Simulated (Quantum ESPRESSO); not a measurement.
# Neighbours in TiS, shell by shell

TiS in the hexagonal space group P6₃/mmc; a = 3.205 Å and c = 6.411 Å. This is the relaxed structure, by PBEsol in Quantum ESPRESSO.

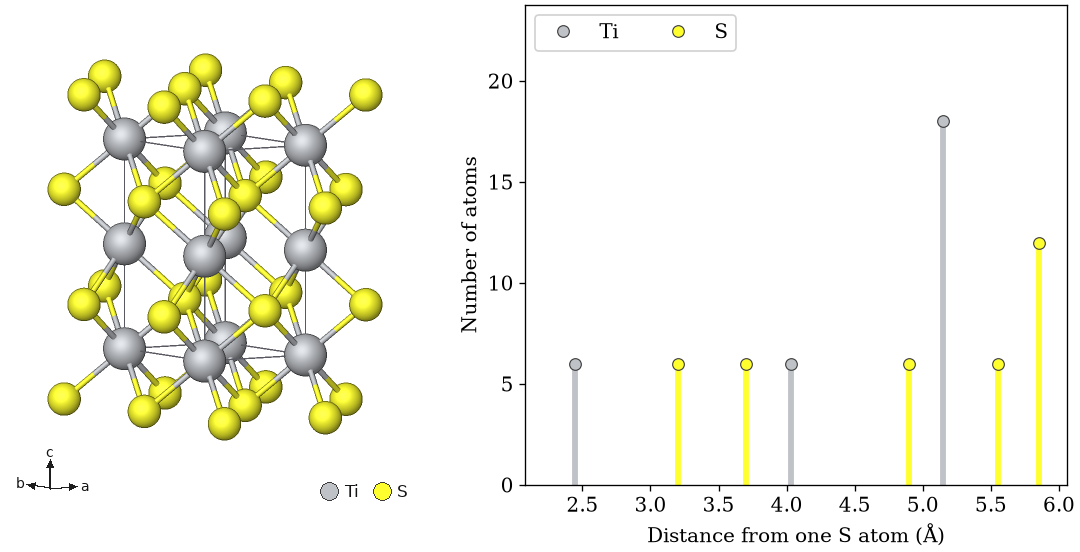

Counting outward from one S, the atoms come in shells: 6 Ti at 2.45 Å, 6 S at 3.21 Å, 6 S at 3.70 Å and 6 Ti at 4.03 Å. These are the distances at which a pair distribution function of the crystal peaks. The nearest other S atoms lie 3.21 Å away, 1.31 times as far as the first shell.

| distance (Å) | element | atoms |
| --- | --- | --- |
| 2.448 | Ti | 6 |
| 3.205 | S | 6 |
| 3.701 | S | 6 |
| 4.033 | Ti | 6 |
| 4.896 | S | 6 |
| 5.152 | Ti | 18 |
| 5.551 | S | 6 |
| 5.852 | S | 12 |

Cost of the run (Quantum ESPRESSO's pw.x, cell relaxation, PBEsol, TiS, 4 atoms, k-mesh 12×12×6, cutoff 1142.9 eV): 4.2 min of wall time on 4 MPI ranks of Arm Neoverse V2, shared host.

[This study's Quantum ESPRESSO runs used version 7.5.]
